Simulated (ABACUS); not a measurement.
## GaP: band-structure run

System: GaP (F-43m, 2 atoms in the cell).
Method: Kohn-Sham DFT of a periodic cell, BLYP, SPMS ONCV 1.0 PBE, no spin polarisation (ABACUS 3.10.1).

The structure derives from an entry of the Crystallography Open Database. It belongs to a series of runs on one base structure; here: bands on the converged density.

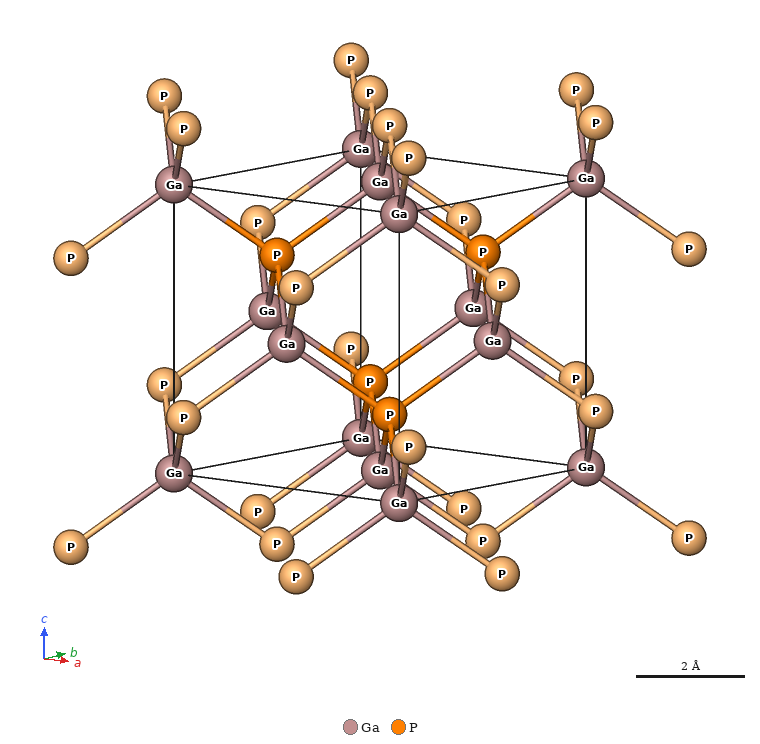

**Figure 1.** The structure as given in the input (ball-and-stick view of the cell 4 times as large as that of the calculation, set on its symmetry axes, seen at an oblique angle; neighbours outside the cell are drawn fainter). Near neighbours in the crystal (not all of them lie inside the picture): Ga has 4 P at 2.36 Å; P has 4 Ga at 2.36 Å.

### The input
```
INPUT_PARAMETERS
suffix              GaP
calculation         nscf
basis_type          lcao
pseudo_dir          ./
orbital_dir         ./
symmetry            -1
dft_functional      GGA_X_B88+GGA_C_LYP
ecutwfc             100.0
pseudo_rcut         10
nspin               1
nbands              19
ks_solver           genelpa
smearing_method     fd
smearing_sigma      0.00367493
scf_thr             1e-07
scf_nmax            100
mixing_type         broyden
mixing_beta         0.7
init_chg            file
out_band            1
```

### File STRU
```
ATOMIC_SPECIES
Ga 69.7230 31_Ga_13_1.9_2.4_pbe_n_v1.0.upf
P 30.9738 15_P_5_1.8_1.9_pbe_n_v1.0.upf

NUMERICAL_ORBITAL
Ga_confined-atom_8au_2s2p2d.orb
P_confined-atom_7au_2s2p1d.orb

LATTICE_CONSTANT
1.8897261246

LATTICE_VECTORS
0.0000000000 2.7252500000 2.7252500000
2.7252500000 0.0000000000 2.7252500000
2.7252500000 2.7252500000 0.0000000000

ATOMIC_POSITIONS
Direct

Ga
0.0
1
0.0000000000 0.0000000000 0.0000000000 1 1 1

P
0.0
1
0.2500000000 0.2500000000 0.2500000000 1 1 1
```

### File KPT
```
K_POINTS
12
Line
0.00000000 0.00000000 0.00000000 10 // G
0.50000000 0.00000000 0.50000000 10 // X
0.50000000 0.25000000 0.75000000 10 // W
0.37500000 0.37500000 0.75000000 10 // K
0.00000000 0.00000000 0.00000000 10 // G
0.50000000 0.50000000 0.50000000 10 // L
0.62500000 0.25000000 0.62500000 10 // U
0.50000000 0.25000000 0.75000000 10 // W
0.50000000 0.50000000 0.50000000 10 // L
0.37500000 0.37500000 0.75000000 1 // K
0.62500000 0.25000000 0.62500000 10 // U
0.50000000 0.00000000 0.50000000 1 // X
```

Run on 4 threads of Intel Xeon (Granite Rapids), 16 GiB of memory available, shared host.

Run as:
```bash
OMP_NUM_THREADS=1 mpirun -np 4 abacus > log
```

### What the program printed
```
ABACUS v3.10.1

               Atomic-orbital Based Ab-initio Computation at UStc

 ------------------------------------------------------------------------------------

 READING GENERAL INFORMATION
                           global_out_dir = OUT.GaP/
                           global_in_card = INPUT
                               pseudo_dir = ./
                              orbital_dir = ./
                                    DSIZE = 4
                                    GSIZE = 1

 READING UNITCELL INFORMATION
                                    ntype = 2
                  lattice constant (Bohr) = 1.88973
              lattice constant (Angstrom) = 1

 READING ATOM TYPE 1
                               atom label = Ga
                      L=0, number of zeta = 2
                      L=1, number of zeta = 2
                      L=2, number of zeta = 2
             number of atom for this type = 1

 READING ATOM TYPE 2
                               atom label = P
                      L=0, number of zeta = 2
                      L=1, number of zeta = 2
                      L=2, number of zeta = 1
             number of atom for this type = 1

                        TOTAL ATOM NUMBER = 2
DIRECT COORDINATES
    atom                   x                   y                   z     mag                  vx                  vy                  vz
taud_Ga1            0.0000000000        0.0000000000        0.0000000000  0.0000        0.0000000000        0.0000000000        0.0000000000
taud_P1            0.2500000000        0.2500000000        0.2500000000  0.0000        0.0000000000        0.0000000000        0.0000000000

                          Volume (Bohr^3) = 273.178
                             Volume (A^3) = 40.4807

 Lattice vectors: (Cartesian coordinate: in unit of a_0)
                   +0            +2.72525            +2.72525
             +2.72525                  +0            +2.72525
             +2.72525            +2.72525                  +0
 Reciprocal vectors: (Cartesian coordinate: in unit of 2 pi/a_0)
            -0.183469           +0.183469           +0.183469
            +0.183469           -0.183469           +0.183469
            +0.183469           +0.183469           -0.183469
 The esolver type has been set to : ksdft_lcao

                PAO radial cut off (Bohr) = 10

 Read in pseudopotential file is 31_Ga_13_1.9_2.4_pbe_n_v1.0.upf
                     pseudopotential type = NC
          exchange-correlation functional = PBE
                 nonlocal core correction = 1
                        valence electrons = 13
                                     lmax = 2
                           number of zeta = 3
                     number of projectors = 6
                           L of projector = 0
                           L of projector = 0
                           L of projector = 1
                           L of projector = 1
                           L of projector = 2
                           L of projector = 2
 XC functional updated to : GGA_X_B88+GGA_C_LYP
          exchange-correlation functional = GGA_X_B88+GGA_C_LYP
                PAO radial cut off (Bohr) = 10

 Read in pseudopotential file is 15_P_5_1.8_1.9_pbe_n_v1.0.upf
                     pseudopotential type = NC
          exchange-correlation functional = PBE
                 nonlocal core correction = 1
                        valence electrons = 5
                                     lmax = 2
                           number of zeta = 2
                     number of projectors = 6
                           L of projector = 0
                           L of projector = 0
                           L of projector = 1
                           L of projector = 1
                           L of projector = 2
                           L of projector = 2
 XC functional updated to : GGA_X_B88+GGA_C_LYP
          exchange-correlation functional = GGA_X_B88+GGA_C_LYP
     initial pseudo atomic orbital number = 13

 SETUP THE ELECTRONS NUMBER
            electron number of element Ga = 13
      total electron number of element Ga = 13
             electron number of element P = 5
       total electron number of element P = 5
            AUTOSET number of electrons:  = 18
                           occupied bands = 9
                                   NLOCAL = 31
                                   NBANDS = 19
                                   NBANDS = 19
                                   NLOCAL = 31

%%%%%%%%%%%%%%%%%%%%%%%%%%%%%%%%%%%%%%%%%%%%%%%%%%%%%%%%%%%%%%%%%%%%%%%%%%%%%%%%%%%%%%%%%%%%%%%%%%%%%%%%%%
 Warning: the number of valence electrons in pseudopotential > 3 for Ga: [Ar] 3d10 4s2 4p1
 Pseudopotentials with additional electrons can yield (more) accurate outcomes, but may be less efficient.
 If you're confident that your chosen pseudopotential is appropriate, you can safely ignore this warning.
%%%%%%%%%%%%%%%%%%%%%%%%%%%%%%%%%%%%%%%%%%%%%%%%%%%%%%%%%%%%%%%%%%%%%%%%%%%%%%%%%%%%%%%%%%%%%%%%%%%%%%%%%%

 SETUP THE PLANE WAVE BASIS
 energy cutoff for charge/potential (unit:Ry) = 400
            fft grid for charge/potential = [ 48, 48, 48 ]
                        fft grid division = [ 4, 4, 4 ]
        big fft grid for charge/potential = [ 12, 12, 12 ]
                                     nbxx = 432
                                     nrxx = 27648

 SETUP PLANE WAVES FOR CHARGE/POTENTIAL
                    number of plane waves = 36685
                         number of sticks = 1459

 PARALLEL PW FOR CHARGE/POTENTIAL
     PROC   COLUMNS(POT)             PW
        1            365           9172
        2            365           9172
        3            364           9170
        4            365           9171
 --------------- sum -------------------
        4           1459          36685
                            number of |g| = 358
                                  max |g| = 36.0846
                                  min |g| = 0

----------- Double Check Mixing Parameters Begin ------------
mixing_type: broyden
mixing_beta: 0.7
mixing_gg0: 1
mixing_gg0_min: 0.1
mixing_ndim: 8
----------- Double Check Mixing Parameters End ------------

 SETUP K-POINTS
                                    nspin = 1
                                   nkstot = 102
K-POINTS DIRECT COORDINATES
 KPOINTS    DIRECT_X    DIRECT_Y    DIRECT_Z  WEIGHT
       1  0.00000000  0.00000000  0.00000000  1.0000
       2  0.05000000  0.00000000  0.05000000  1.0000
       3  0.10000000  0.00000000  0.10000000  1.0000
       4  0.15000000  0.00000000  0.15000000  1.0000
       5  0.20000000  0.00000000  0.20000000  1.0000
       6  0.25000000  0.00000000  0.25000000  1.0000
       7  0.30000000  0.00000000  0.30000000  1.0000
       8  0.35000000  0.00000000  0.35000000  1.0000
       9  0.40000000  0.00000000  0.40000000  1.0000
      10  0.45000000  0.00000000  0.45000000  1.0000
      11  0.50000000  0.00000000  0.50000000  1.0000
      12  0.50000000  0.02500000  0.52500000  1.0000
      13  0.50000000  0.05000000  0.55000000  1.0000
      14  0.50000000  0.07500000  0.57500000  1.0000
      15  0.50000000  0.10000000  0.60000000  1.0000
      16  0.50000000  0.12500000  0.62500000  1.0000
      17  0.50000000  0.15000000  0.65000000  1.0000
      18  0.50000000  0.17500000  0.67500000  1.0000
      19  0.50000000  0.20000000  0.70000000  1.0000
      20  0.50000000  0.22500000  0.72500000  1.0000
      21  0.50000000  0.25000000  0.75000000  1.0000
      22  0.48750000  0.26250000  0.75000000  1.0000
      23  0.47500000  0.27500000  0.75000000  1.0000
      24  0.46250000  0.28750000  0.75000000  1.0000
      25  0.45000000  0.30000000  0.75000000  1.0000
      26  0.43750000  0.31250000  0.75000000  1.0000
      27  0.42500000  0.32500000  0.75000000  1.0000
      28  0.41250000  0.33750000  0.75000000  1.0000
      29  0.40000000  0.35000000  0.75000000  1.0000
      30  0.38750000  0.36250000  0.75000000  1.0000
[... 72 further k points ...]

           k-point number in this process = 102
       minimum distributed K point number = 102

[... K-POINTS CARTESIAN COORDINATES: 102 rows ...]

[... K-POINTS DIRECT COORDINATES: 102 rows ...]

 SETUP PLANE WAVES FOR WAVE FUNCTIONS
     energy cutoff for wavefunc (unit:Ry) = 100
              fft grid for wave functions = [ 48, 48, 48 ]
                    number of plane waves = 5601
                         number of sticks = 421

 PARALLEL PW FOR WAVE FUNCTIONS
     PROC   COLUMNS(POT)             PW
        1            105           1400
        2            106           1402
        3            105           1399
        4            105           1400
 --------------- sum -------------------
        4            421           5601

 SET NONLOCAL PSEUDOPOTENTIAL PROJECTORS
 SET NONLOCAL PSEUDOPOTENTIAL PROJECTORS
 max number of nonlocal projetors among all species is 6

 -------------------------------------------
 NONSELF-CONSISTENT
 -------------------------------------------

 SETUP SEARCHING RADIUS FOR PROGRAM TO SEARCH ADJACENT ATOMS
                  longest orb rcut (Bohr) = 8
   longest nonlocal projector rcut (Bohr) = 2.42
                     search radius (Bohr) = 20.8
              searching radius is (Bohr)) = 20.8
         searching radius unit is (Bohr)) = 1.89
                         PeriodicBoundary = 1
                        Radius(unit:lat0) = 11
                                   glayer = [ 5, 5, 5 ]
                             glayer_minus = [ 4, 4, 4 ]

Find the coordinate range of the input atom(unit:lat0).
                                  min_tau = [ -21.8, -21.8, -21.8 ]
                                  max_tau = [ 23.2, 23.2, 23.2 ]
                                BoxNumber = [ 9, 9, 9 ]

 SETUP EXTENDED REAL SPACE GRID FOR GRID INTEGRATION
                          real space grid = [ 48, 48, 48 ]
                 big cell numbers in grid = [ 12, 12, 12 ]
             meshcell numbers in big cell = [ 4, 4, 4 ]
                        extended fft grid = [ 17, 17, 17 ]
                dimension of extened grid = [ 47, 47, 47 ]
                            UnitCellTotal = 125
              Atom number in sub-FFT-grid = 2
    Local orbitals number in sub-FFT-grid = 31
                                ParaV.nnr = 20836
                                 init_chg = file
 try to read charge from file
 Read in the charge density: OUT.GaP//GaP-CHARGE-DENSITY.restart

 LCAO ALGORITHM --------------- ION=   1  ELEC=   1--------------------------------
[... levels at 102 k points of this process ...]

 Density error is 0.00000000000
----------------------------------------------------------
     Energy           Rydberg                 eV
----------------------------------------------------------
 E_KohnSham     -161.1712085885      -2192.8467903502
 E_KS(sigma->0) -161.1712085881      -2192.8467903452
 E_Harris       -161.1712085885      -2192.8467903502
 E_band         -2.8973066111        -39.4198787644
 E_one_elec     -70.2846034530       -956.2710886310
 E_Hartree      48.6959370451        662.5422132624
 E_xc           -43.1049182918       -586.4725005926
 E_Ewald        -96.4776238881       -1312.6454143790
 E_entropy(-TS) -0.0000000007        -0.0000000100
 E_descf        0.0000000000         0.0000000000
 E_exx          0.0000000000         0.0000000000
 E_Fermi        0.6651237703         9.0494731514
----------------------------------------------------------

 charge density convergence is achieved
 final etot is -2192.8467904 eV
 EFERMI = 9.0494731514 eV

 STATE ENERGY(eV) AND OCCUPATIONS    NSPIN == 1
 1/102 kpoint (Cartesian) = 0.0000 0.0000 0.0000 (1160 pws)
       1       -6.41786      0.0196078
       2       -6.41786      0.0196078
       3       -6.41786      0.0196078
       4       -6.31426      0.0196078
       5       -6.31426      0.0196078
       6       -4.28146      0.0196078
       7        8.19004      0.0196078
       8        8.19004      0.0196078
       9        8.19004      0.0196078
      10        10.0597    3.29667e-11
      11        12.0905    7.55367e-29
      12        12.0905    7.55367e-29
      13        12.0905    7.55367e-29
      14        18.0698    8.76593e-81
      15        18.0698    8.76593e-81
      16        18.1633    1.35056e-81
      17        21.8644        0.00000
      18        21.8644        0.00000
      19        21.8644        0.00000

 2/102 kpoint (Cartesian) = 0.0000 0.018347 0.0000 (1152 pws)
       1       -6.42167      0.0196078
       2       -6.41630      0.0196078
       3       -6.41630      0.0196078
       4       -6.31489      0.0196078
       5       -6.31369      0.0196078
       6       -4.24012      0.0196078
       7        7.79671      0.0196078
       8        8.06413      0.0196078
       9        8.06413      0.0196078
      10        10.4266    2.14155e-14
      11        11.9935    5.25591e-28
      12        12.2662    2.25180e-30
      13        12.2662    2.25180e-30
      14        17.7365    6.88659e-78
      15        18.1093    3.98116e-81
      16        18.3602    2.63084e-83
      17        21.9893        0.00000
      18        21.9893        0.00000
      19        22.2965        0.00000

 3/102 kpoint (Cartesian) = 0.0000 0.036694 0.0000 (1154 pws)
       1       -6.43224      0.0196078
       2       -6.41174      0.0196078
       3       -6.41174      0.0196078
       4       -6.31684      0.0196078
       5       -6.31207      0.0196078
       6       -4.11578      0.0196078
       7        7.02470      0.0196078
       8        7.74546      0.0196078
       9        7.74546      0.0196078
      10        11.0386    1.03511e-19
      11        11.8072    2.18264e-26
      12        12.7347    1.92007e-34
      13        12.7347    1.92007e-34
      14        17.0357    8.40823e-72
      15        18.2274    3.74591e-82
      16        18.9046    4.91656e-88
      17        22.3486        0.00000
      18        22.3486        0.00000
      19        23.3221        0.00000

 4/102 kpoint (Cartesian) = 0.0000 0.055041 0.0000 (1161 pws)
       1       -6.44746      0.0196078
       2       -6.40460      0.0196078
       3       -6.40460      0.0196078
       4       -6.32016      0.0196078
       5       -6.30956      0.0196078
       6       -3.90952      0.0196078
       7        6.17092      0.0196078
       8        7.33779      0.0196078
       9        7.33779      0.0196078
      10        11.1187    2.08771e-20
      11        12.0156    3.38010e-28
      12        13.3924    3.71746e-40
      13        13.3924    3.71746e-40
      14        16.3809    4.09790e-66
      15        18.4235    7.41932e-84
      16        19.6979        0.00000
      17        22.8977        0.00000
      18        22.8977        0.00000
      19        24.6075        0.00000

 5/102 kpoint (Cartesian) = 0.0000 0.073388 0.0000 (1151 pws)
       1       -6.46485      0.0196078
       2       -6.39553      0.0196078
       3       -6.39553      0.0196078
       4       -6.32471      0.0196078
       5       -6.30643      0.0196078
       6       -3.62538      0.0196078
       7        5.30568      0.0196078
       8        6.91463      0.0196078
       9        6.91463      0.0196078
      10        10.8023    1.16779e-17
      11        12.2976    1.20099e-30
      12        14.1631    7.50938e-47
      13        14.1631    7.50938e-47
      14        16.0892    1.40001e-63
      15        18.6957    3.21060e-86
      16        20.6537        0.00000
      17        23.5480        0.00000
      18        23.5480        0.00000
      19        25.8257        0.00000

 6/102 kpoint (Cartesian) = 0.0000 0.091735 0.0000 (1153 pws)
       1       -6.48234      0.0196078
       2       -6.38540      0.0196078
       3       -6.38540      0.0196078
       4       -6.33017      0.0196078
       5       -6.30301      0.0196078
       6       -3.26987      0.0196078
       7        4.44996      0.0196078
       8        6.51756      0.0196078
       9        6.51756      0.0196078
      10        10.4722    8.60265e-15
      11        12.1503    2.28676e-29
      12        14.9997    4.06647e-54
      13        14.9997    4.06647e-54
      14        16.3332    1.06441e-65
      15        19.0398    3.29207e-89
      16        21.6973        0.00000
      17        24.1153        0.00000
      18        24.1153        0.00000
      19        26.7105        0.00000

[... levels at 96 further k points ...]

 --------------------------------------------
 !FINAL_ETOT_IS -2192.846790350162 eV
 --------------------------------------------

 Output bands in file: OUT.GaP/BANDS_1.dat
```

### Summary

```tsv
quantity	value
outcome	converged
space group (tolerance 0.01 Å)	F-43m (216)
electrons treated	18
Fermi energy of the self-consistent step	9.015 eV
gap on the band path	1.68 eV
wall time	0.59 s (CPU time 2 s)
peak memory	0.4 GiB
```

### Remarks

Points of doubt noted for this run: home made orbitals.
